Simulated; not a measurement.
# The antisite Ga_N in GaN (P6_3mc) at charge −1

Aim: the structure, spin and electronic states of Ga_N in GaN (P6_3mc) with charge −1. The model is a cell of 72 host atoms with 1 N taken out and 1 Ga put in.

Main program and level: unnamed code; plane-wave PAW DFT, r2SCAN and HSE06; relaxation and single points of a defect supercell at fixed charge in a uniform background.

## (1) The structure

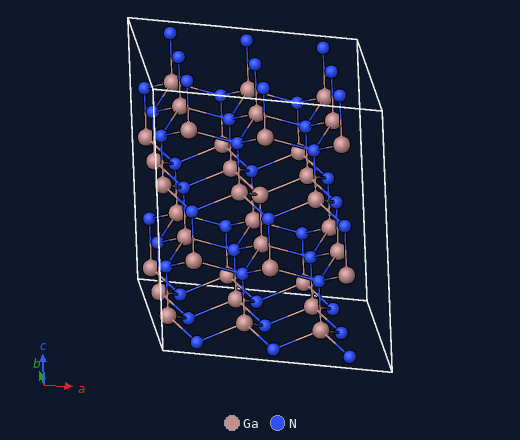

Start, viewed slightly off an axis; gallium pink, nitrogen blue. Some periodic images of atoms are drawn too.

The cell holds 72 atoms: 37 Ga and 35 N. Its edges and angles: a = 9.549 Å, b = 9.549 Å, c = 10.367 Å, α = 90.0°, β = 90.0°, γ = 120.0°. It derives from GaN (space group P6_3mc). Nearest the centre at fractional (0.556, 0.444, 0.438): Ga35 at 0.00 Å, Ga58 at 1.95 Å, Ga26 at 1.95 Å, Ga34 at 1.95 Å, Ga33 at 1.95 Å, N60 at 3.18 Å, N28 at 3.18 Å, N64 at 3.18 Å. The cell carries charge −1.

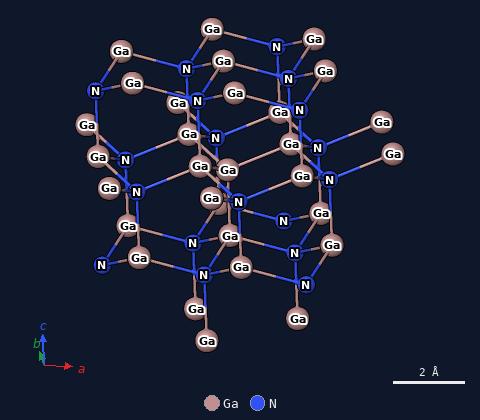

The atoms within 5 Å of the centre.

Structure file:

```xyz
72
Lattice="9.5493 0.0000 0.0000 -4.7746 8.2699 0.0000 0.0000 0.0000 10.3672" Properties=species:S:1:pos:R:3 pbc="T T T"
Ga    1.5915    0.9189    2.5871
Ga    0.0000    1.8377    5.1789
N     1.5915    0.9189    4.5403
N     0.0000    1.8377    1.9485
Ga    1.5915    0.9189    7.7707
Ga    0.0000    1.8377   10.3625
N     1.5915    0.9189    9.7239
N     0.0000    1.8377    7.1321
Ga    0.0000    3.6755    2.5871
Ga   -1.5916    4.5944    5.1789
N     0.0000    3.6755    4.5403
N    -1.5916    4.5944    1.9485
Ga    0.0000    3.6755    7.7707
Ga   -1.5916    4.5944   10.3625
N     0.0000    3.6755    9.7239
N    -1.5916    4.5944    7.1321
Ga   -1.5916    6.4322    2.5871
Ga   -3.1831    7.3510    5.1789
N    -1.5916    6.4322    4.5403
N    -3.1831    7.3510    1.9485
Ga   -1.5916    6.4322    7.7707
Ga   -3.1831    7.3510   10.3625
N    -1.5916    6.4322    9.7239
N    -3.1831    7.3510    7.1321
Ga    4.7747    0.9189    2.5871
Ga    3.1831    1.8377    5.1789
N     4.7747    0.9189    4.5403
N     3.1831    1.8377    1.9485
Ga    4.7747    0.9189    7.7707
Ga    3.1831    1.8377   10.3625
N     4.7747    0.9189    9.7239
N     3.1831    1.8377    7.1321
Ga    3.1832    3.6755    2.5871
Ga    1.5915    4.5944    5.1789
Ga    3.1832    3.6755    4.5403
N     1.5915    4.5944    1.9485
Ga    3.1832    3.6755    7.7707
Ga    1.5915    4.5944   10.3625
N     3.1832    3.6755    9.7239
N     1.5915    4.5944    7.1321
Ga    1.5916    6.4322    2.5871
Ga    0.0000    7.3510    5.1789
N     1.5916    6.4322    4.5403
N     0.0000    7.3510    1.9485
Ga    1.5916    6.4322    7.7707
Ga    0.0000    7.3510   10.3625
N     1.5916    6.4322    9.7239
N     0.0000    7.3510    7.1321
Ga    7.9577    0.9189    2.5871
Ga    6.3662    1.8377    5.1789
N     7.9577    0.9189    4.5403
N     6.3662    1.8377    1.9485
Ga    7.9577    0.9189    7.7707
Ga    6.3662    1.8377   10.3625
N     7.9577    0.9189    9.7239
N     6.3662    1.8377    7.1321
Ga    6.3662    3.6755    2.5871
Ga    4.7746    4.5944    5.1789
N     6.3662    3.6755    4.5403
N     4.7746    4.5944    1.9485
Ga    6.3662    3.6755    7.7707
Ga    4.7746    4.5944   10.3625
N     6.3662    3.6755    9.7239
N     4.7746    4.5944    7.1321
Ga    4.7746    6.4322    2.5871
Ga    3.1831    7.3510    5.1789
N     4.7746    6.4322    4.5403
N     3.1831    7.3510    1.9485
Ga    4.7746    6.4322    7.7707
Ga    3.1831    7.3510   10.3625
N     4.7746    6.4322    9.7239
N     3.1831    7.3510    7.1321
```

Known beforehand: the electronic dielectric constant, (5.84, 5.84, 6.02), and the static one, (10.10, 10.10, 11.18), computed on the host (DFPT, PBEsol).

The cell's shortest repeat is 9.5 Å.

The total moment is held at 1 μB.

## (2) Relaxation, r2SCAN

Random displacements of about 0.05 Å break the site symmetry at the start, so that the relaxation can reach a distorted minimum if there is one. Forces are taken at one point at (¼, ¼, ¼). The cell holds 1 electron more than the neutral one, with a uniform background that keeps it neutral on the whole. The electron count is odd, so at least one spin is unpaired; this run locks the moment at 1 μB.

The input, qm1_M1.relax/input.yaml:

```yaml
crystal:
  lattice:
    - [3.18308641, 0.0, 0.0]
    - [-1.5915432, 2.75663369, 0.0]
    - [0.0, 0.0, 5.18358056]
  atoms:
    - { symbol: Ga, position: [0.666667, 0.333333, 0.499108] }
    - { symbol: Ga, position: [0.333333, 0.666667, 0.999108] }
    - { symbol: "N", position: [0.666667, 0.333333, 0.875892] }
    - { symbol: "N", position: [0.333333, 0.666667, 0.375892] }
  supercell: [3, 3, 2]
  defects: [{ substitution: { at: 34, symbol: Ga } }]
total_charge: -1
basis:
  ecutwfc: 500
  xc_grid: 2
hamiltonian:
  xc: r2scan
kpoints:
  mp_grid: { grid: [1, 1, 1], shift: [0.25, 0.25, 0.25] }
magnetization:
  spin_polarized: true
  initial_magnetization: 1
  spin_locking: { lock_magnetization: hard }
scf:
  occupations: { method: fixed }
  max_iter: 100
output:
  forces: true
  charged_corrections:
    epsilon: [5.84, 5.84, 6.02]
    static_epsilon: [10.1, 10.1, 11.18]
    defect_position: [0.555556, 0.444444, 0.437946]
relax:
  f_tol: 0.02
  max_steps: 60
  random_displacement: { amplitude: 0.05, seed: 7075 }
checkpoint:
  write: "../qm1_M1.relax.run"
  compress: false
  write_wavefunctions: true
  write_every: 100000
```

Launch:

```console
$ dft run input.yaml --threads 32 --pin off --max-ram 84787MiB --backend cuda --events-out ev --progress --plain --runs-dir out --max-vram 78GiB
```

Numbers of over 12 decimals in the logs are rounded to 6 here.

The program printed:

```text
[... repeated set-up lines and file paths are left out, and long positions are rounded to six places ...]
Warning: This run holds its total moment fixed (magnetization.spin_locking.lock_magnetization: hard) and mixes its density by anderson or broyden (scf.mixing.algorithm, typed or taken by auto). [...]
Engine: dft, aarch64-unknown-linux-gnu
Pseudopotentials: kind: paw
Pseudopotential: Ga, paw, valence charge 13, recommended cutoff 500 eV (meta_gga), Ga.paw
Pseudopotential: N, paw, valence charge 5, recommended cutoff 500 eV (meta_gga), N.paw
Functional definition: r2SCAN
  parameter k0 = 0.174
  parameter k1 = 0.065
  parameter a1 = 4.9479
  exchange = r2scan_x(k0 = k0, k1 = k1, a1 = a1)
  correlation = r2scan_c
[...]
Crystal: 72 atoms, lattice volume = 818.710 Å³
Basis set: ecut = 500 eV, 20899 PW (Γ), exchange–correlation on 144×144×160 points (8 copies of the dense FFT grid, shifted against one another)
Bands: 401, of which v1, the nominal top of the filled ones, is band 329 counted from 1 (328 counted from 0)
Symmetry: 1 space group operations
k-points: 1
Non-local potential: Ga, projectors of the file, l = 0: 2, l = 1: 2, l = 2: 3, l = 3: 1
Non-local potential: N, projectors of the file, l = 0: 2, l = 1: 2, l = 2: 1
PAW form: soft (Blöchl's): semilocal exchange-correlation on the pseudo side does not see the compensation charge
PAW frozen core: Ga, regenerated for the run's functional (the file was generated under x = pbe(κ = 0.804, μ = 0.219515), c = pbe(β = 0.066725))
PAW frozen core: N, regenerated for the run's functional (the file was generated under x = pbe(κ = 0.804, μ = 0.219515), c = pbe(β = 0.066725))
PAW one-centre angular grid: Ga, 590 points (default); XC on 160 Gauss nodes
PAW one-centre angular grid: N, 302 points (default); XC on 160 Gauss nodes
Initial density: superposition of atomic densities (chi_scale 0.1, normalization cell, long waves kept (reshape's long-wave potential 0.48 eV rms))
Starting moments: Σ|m| = 1 μB on 72 of 72 sites
Initial wavefunctions: pseudopotential atomic-orbital guess
[...]
Functional: x = r2scan, c = r2scan; τ floored in thin density (d = 2e-4 eV/Å³)
SCF iter   1: F=—  HF=-153750.093720 eV  |Δ(HF+E_count)|=         —  Δρ=4.96e-2 (↑4.96e-2 ↓4.96e-2)  dr2=9.66e1  dr2_τ=2.47e0  dr2_m=3.24e-2  M=1.000 μB ∫|m|=1.031 μB  Hψ=2338
preconditioner: auto → Resta (q_TF=auto, 2.630 Å⁻¹)  ε∞=4.5  [insulator: Δε(μ)=0.084 eV  Ē_g=17.824 eV  n_scr=236 (ndim 8)  ℏωp=33.3 eV  f_vac=0.000  ε∞_Penn≈4.5]
spin=Collinear: Resta preconditioning applied to the charge; magnetization (m = ρ↑ − ρ↓) channel mixes plain (no charge-response kernel on spin).
SCF iter   2: F=—  HF=-153735.796431 eV  |Δ(HF+E_count)|=    1.43e1  Δρ=3.16e-2 (↑3.16e-2 ↓3.15e-2)  dr2=3.56e1  dr2_τ=1.20e-1  dr2_m=4.67e-2  M=1.000 μB ∫|m|=1.264 μB  Hψ=1548  κ⁻¹=1.0e0(r=1)
[...]
SCF iter  16: F=-153732.239351 eV  HF=-153732.239351 eV  |Δ(HF+E_count)|=   1.69e-6  Δρ=9.46e-6 (↑8.60e-6 ↓9.46e-6)  dr2=1.88e-6  dr2_τ=1.02e-8  dr2_m=1.29e-8  M=1.000 μB ∫|m|=1.173 μB  Hψ=2163
SCF 1 converged in 16 iterations: F = -153732.239351 eV  dr2 = 1.88e-6
  greatest PAW one-centre occupation: 0.995 electrons in one spin orbital (limit 2), on the Ga atom at site 32 (counted from 0), in its partial waves of l = 2
relax step   1: F+E_penalty+E_count = -153732.23935070 eV  Δ(F+E_penalty+E_count) = +0.000e0 eV  max|allowed force component| = 7.684e0 eV/Å  Δτ_max = 0.0000 Å  (16 SCF iters, dr2 threshold 1.00e-5 eV, accepted)
[... the SCF cycles and remarks between the steps are left out from here to the last step ...]
relax step   2: F+E_penalty+E_count = -153736.97739871 eV  Δ(F+E_penalty+E_count) = -4.738e0 eV  max|allowed force component| = 1.324e0 eV/Å  Δτ_max = 0.1975 Å  (11 SCF iters, dr2 threshold 1.00e-4 eV, accepted)
relax step   3: F+E_penalty+E_count = -153737.76211666 eV  Δ(F+E_penalty+E_count) = -7.847e-1 eV  max|allowed force component| = 1.199e0 eV/Å  Δτ_max = 0.2000 Å  (8 SCF iters, dr2 threshold 1.00e-4 eV, accepted)
relax step   4: F+E_penalty+E_count = -153738.00365262 eV  Δ(F+E_penalty+E_count) = -2.415e-1 eV  max|allowed force component| = 5.948e-1 eV/Å  Δτ_max = 0.2000 Å  (9 SCF iters, dr2 threshold 8.99e-5 eV, accepted)
relax step   5: F+E_penalty+E_count = -153737.76642428 eV  Δ(F+E_penalty+E_count) = +2.372e-1 eV  max|allowed force component| = 1.435e0 eV/Å  Δτ_max = 0.1656 Å  (8 SCF iters, dr2 threshold 8.70e-5 eV, rejected (line search))
relax step   6: F+E_penalty+E_count = -153738.05639821 eV  Δ(F+E_penalty+E_count) = -5.275e-2 eV  max|allowed force component| = 6.979e-2 eV/Å  Δτ_max = 0.0352 Å  (13 SCF iters, accepted)
relax step   7: F+E_penalty+E_count = -153738.05776085 eV  Δ(F+E_penalty+E_count) = -1.363e-3 eV  max|allowed force component| = 2.848e-2 eV/Å  Δτ_max = 0.0092 Å  (9 SCF iters, accepted)
relax step   8: F+E_penalty+E_count = -153738.04192107 eV  Δ(F+E_penalty+E_count) = +1.584e-2 eV  max|allowed force component| = 3.034e-1 eV/Å  Δτ_max = 0.0341 Å  (10 SCF iters, rejected (line search))
[...]
relax step   9: F+E_penalty+E_count = -153738.05805764 eV  Δ(F+E_penalty+E_count) = -2.968e-4 eV  max|allowed force component| = 7.337e-3 eV/Å  Δτ_max = 0.0068 Å  (10 SCF iters, accepted)
[...]
iter 1 solved again at ethr=3.24e-12 eV; its pass at ethr=3.10e-3 eV (dr2=2.13e-8 eV) is discarded
SCF iter   1: F=—  HF=-153738.058058 eV  |Δ(HF+E_count)|=         —  Δρ=9.96e-7 (↑9.96e-7 ↓9.75e-7)  dr2=2.07e-8  dr2_τ=1.47e-10  dr2_m=4.21e-10  M=1.000 μB ∫|m|=1.174 μB  Hψ=2889
[...]
SCF iter   2: F=-153738.058058 eV  HF=-153738.058058 eV  |Δ(HF+E_count)|=   1.23e-8  Δρ=7.60e-7 (↑7.37e-7 ↓7.60e-7)  dr2=1.26e-8  dr2_τ=7.56e-11  dr2_m=4.24e-11  M=1.000 μB ∫|m|=1.174 μB  Hψ=1472
SCF 10 converged in 2 iterations: F = -153738.058058 eV  dr2 = 1.26e-8
[...]
NSCF: frozen V_eff on 1 k-points
the band table was solved once a step of the walk had ended and its energy, with any forces and stress, was formed, with the checks that follow a solve (2852 applications of the Hamiltonian). They found nothing against the state; [...]
SCF converged after 2 iterations
Stability not checked: this state was not tested for a lower state beside it, because the mixer in use, unlike msr1, does not test its closes by its own steps (another_mixer; see scf.mixing.algorithm and scf.lower_state_search)
Magnetization: 1.0000 μB (329.0000 up, 328.0000 down)
Absolute magnetization: 1.1838 μB (∫|ρ↑−ρ↓|, with the PAW one-centre terms)
Spin contamination: 0.0060 ħ² per cell (⟨S²⟩ above its minimum at these occupations)
Per-site moments (μB) at R_I (Å): [(8.924402816422586e-5, 0.800593), (-0.000392674, 0.797722), (-0.00147394, 0.776929), [... 6 left out ...]
Free energy (F): -153738.058058 eV
Harris-Foulkes:  -153738.058058 eV  (|F-HF|=1.22e-8)
Internal energy: -153738.058058 eV  (E = F + TS)
E sigma→0 (E₀):  -153738.058058 eV
Fermi energy:    11.284294 (↑ 11.223773, ↓ 11.284294) eV
--- Per-component energies (eV) ---
  E_band       = -456.539392
  E_kinetic    = 8920.249584
  E_local      = -71626.785840  (includes V_loc(G=0)·N_el)
  E_nonlocal   = 17522.122019
  E_hartree    = 33135.289584
  E_xc         = -4412.612278
  E_vxc        = -5182.812059  (∫ρ·V_xc dr)
  E_paw        = -78792.804543  (= ΣΔE_a)
  E_vpaw       = -16642.878036  (= ΣTr[D̂ρ^β])
  E_aug_tail   = -0.000907  (compensation charges beyond the density's cutoff)
  E_vtau       = 282.987276  (kinetic-family band-sum trace: ∫τ·v_τ [+ j·A + Jᵃ·Aᵃ] dr)
  E_ewald      = -58458.317330
  E_core_change = -25.198345  (= ΣΔE_core)
  E_smearing   = -0.000000  (= −TS)
  E_closure    = 0.000000  (closes the sum)
  E_deformation_potential = -18.311515  (in the stress; not in F)
  Σ components = -153738.058058   (vs F -153738.058058, Δ=0.00e0)
--- Forces (eV/Å), atoms counted from 1 ---
  atom   1  Ga     0.00028216     0.00060465    -0.00020471
  atom   2  Ga    -0.00034541     0.00361941    -0.00136183
  [... 4 atoms left out ...]
  [... 66 more lines of this table ...]
  max |Σ_I F_I| component: 1.62e-3 eV/Å
--- Charged-cell corrections in eV (Makov–Payne, q = -1.000 e, ε = [10.100, 10.100, 11.180]) ---
  F (periodic)     = -153738.058058  (uncorrected; the corrections below are reported, never added to it)
  E_corr1          = +0.209944  (monopole, q²α_M/2ε̄L, of the cell on which ε is isotropic)
  F Makov-Payne    = -153737.848113  (F + E_corr1; no measured alignment; for a localised charge, not one spread in a band: unchecked)
  no potential alignment in this run, which stands beside a crystal: run the host's input off dft write-host-input, and read the two finished runs by dft place-levels (neither reads a slab, a wire or a sheet, whose cell leaves a vacuum)
--- Band table (eV) ---
  k-point 0 ↑: bands = ["-7.0607", "-6.8684", "-6.8151", "-6.7463", "-6.6058", "-6.5370", "-6.4529", "-6.4323", "-6.4143", "-6.3472", [... rest cut ...]
  k-point 0 ↓: bands = ["-7.0523", "-6.8566", "-6.8093", "-6.7338", "-6.5889", "-6.5253", "-6.4438", "-6.4230", "-6.4091", "-6.3349", [... rest cut ...]
--- Relaxed structure (9 steps of the walk, 7 accepted, 0 SCFs on fresh bases) ---
  F+E_penalty+E_count = -153738.05805764 eV   max|allowed force component| = 7.337e-3 eV/Å
  atoms:
    - { symbol: Ga, position: [0.225101, 0.111515, 0.249674] }
    - { symbol: Ga, position: [0.111004, 0.221914, 0.498631] }
    [... 4 atoms left out ...]
  [... 66 more lines of this table ...]
```

It took 13 s on 1 × NVIDIA GB200 with 32 threads of Arm Neoverse V2, shared host; peak memory 2.4 GiB; 46 s of CPU time.

The steps of the relaxation:

| step | energy less that of the first step (eV) | largest force component (eV/Å) |
| --- | --- | --- |
| 1 | 0.0000 | 7.6841 |
| 2 | -4.7380 | 1.3244 |
| 3 | -5.5228 | 1.1993 |
| 4 | -5.7643 | 0.5948 |
| 5 | -5.5271 | 1.4348 |
| 6 | -5.8170 | 0.0698 |
| 7 | -5.8184 | 0.0285 |
| 8 | -5.8026 | 0.3034 |
| 9 | -5.8187 | 0.0073 |

Relaxation steps 5, 8 were tried and not accepted.

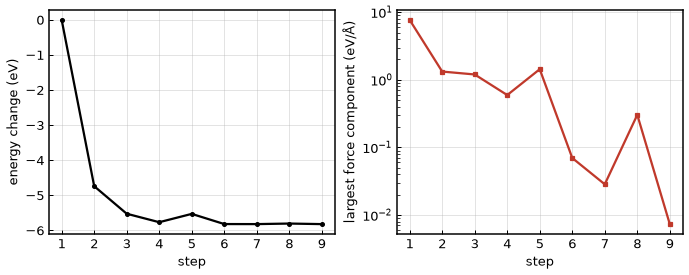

Energy and largest force along the relaxation.

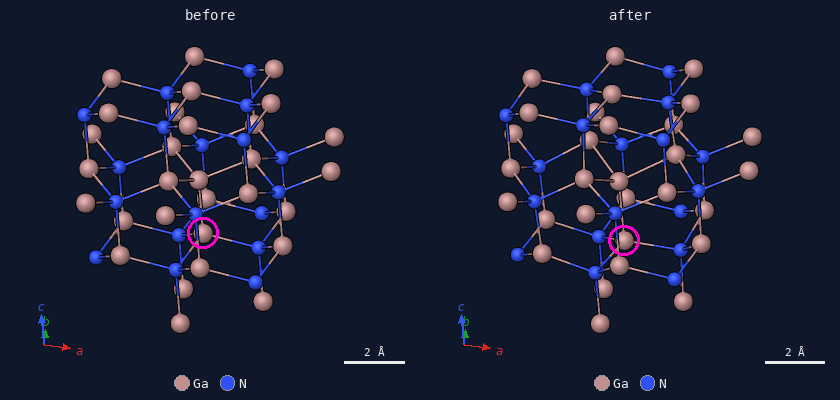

Before and after: the atoms that start within 5 Å of the centre. Ga33, which moves most, is ringed if it is among them.

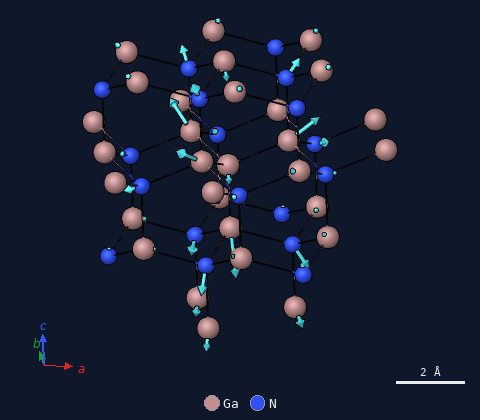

Displacements in the relaxation from the typed sites near the centre, exaggerated, the mean shift taken out; the longest in the cell stands for 0.32 Å.

The atoms that moved most (Å, from the sites as typed, ahead of the random displacement, the mean shift of all atoms taken out):

```csv
atom,dx,dy,dz,length
Ga33,0.032,-0.017,-0.314,0.316
Ga34,-0.179,0.103,0.159,0.261
Ga26,-0.072,-0.190,0.111,0.231
Ga58,0.128,0.156,0.109,0.230
N60,0.080,0.041,-0.154,0.179
N28,0.004,-0.089,-0.153,0.177
N40,-0.054,0.030,0.126,0.140
N36,-0.041,0.025,-0.130,0.139
```

The largest force component ends at 0.0073 eV/Å, within the tolerance of 0.02 eV/Å. The energy fell by 5.82 eV, counted from the randomly displaced start.

Neighbours of Ga35 at the end:

```
atom  distance (Å)
Ga33         2.184
Ga26         2.191
Ga58         2.191
Ga34         2.230
 N27         3.212
 N59         3.214
Ga37         3.226
 N11         3.235
 N43         3.235
 N36         3.245
  N3         3.282
 N67         3.283
 N28         3.284
 N60         3.287
```

(Continued in part 2 of 2.)

[Logs are printed without paths, hosts, clocks, repeated set-up lines and the standing remarks that a program may print on its own settings, such as how far it seeks lower states.]

[Hosts, paths, dates, database ids (printed as entryN), source tags and the programs' standing remarks are cut or masked in the printed files.]

[A defect's name tells the site on which it was built; relaxed atoms can leave that site.]

[For some hosts the program warned that the k-mesh of the response run may be too coarse for force constants and the static dielectric constant; such warnings are not shown here.]
